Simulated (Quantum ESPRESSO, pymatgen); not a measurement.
# Which functional gets the lattice constants of AlN right?

AlN in the hexagonal space group P6₃mc, with a = 3.081 Å and c = 5.031 Å, as measured (doi:10.1039/C5TC00475F). The cell and the atoms were relaxed at zero pressure with three functionals in Quantum ESPRESSO.

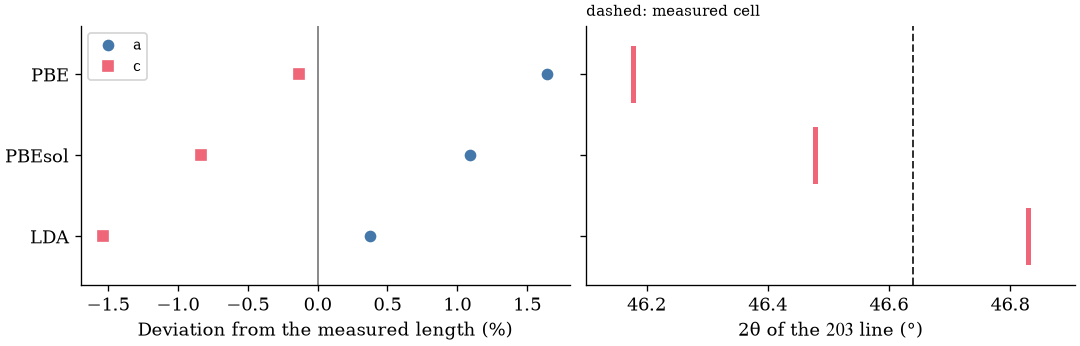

The volume deviates by −0.8 % with LDA, the smallest cell, to +3.2 % with PBE, the largest. LDA, PBEsol and PBE follow in their usual order: LDA binds most strongly, PBE least. Measured against experiment, every functional gives a smaller c/a, by 1.7 % or more. That can be an error that they share or lie with the measured cell, its temperature for one. In a powder pattern that matters: with X-rays of 0.8266 Å the (203) line stands at 46.64° for the measured cell and between 46.18° and 46.83° for the computed ones. The computed cells leave out thermal expansion and zero-point motion, which usually make a real cell slightly larger; the temperature of the measurement isn't recorded.

```
functional  a (Å)  c (Å)  volume (%)
  measured  3.081  5.031            
       LDA  3.092  4.954        −0.8
    PBEsol  3.115  4.989        +1.3
       PBE  3.132  5.024        +3.2
```

What the underlying runs cost (AlN), on shared hosts:

| program | run | level | atoms | k-mesh | cutoff | hardware | wall time |
| --- | --- | --- | --- | --- | --- | --- | --- |
| pymatgen | X-ray powder pattern | – | – | – | – | 3 threads of Intel Xeon at 2.80GHz (Skylake/Cascade Lake) | 2 s |
| Quantum ESPRESSO's pw.x | cell relaxation | PBE | 4 | 10×10×5 | 544.2 eV | 4 MPI ranks of Arm Neoverse V2 | 14 s |
| Quantum ESPRESSO's pw.x | cell relaxation | PBEsol | 4 | 10×10×5 | 544.2 eV | 4 MPI ranks of Arm Neoverse V2 | 13 s |
| Quantum ESPRESSO's pw.x | cell relaxation | LDA | 4 | 10×10×5 | 544.2 eV | 4 MPI ranks of Arm Neoverse V2 | 12 s |

[This study's Quantum ESPRESSO runs used version 7.5.]
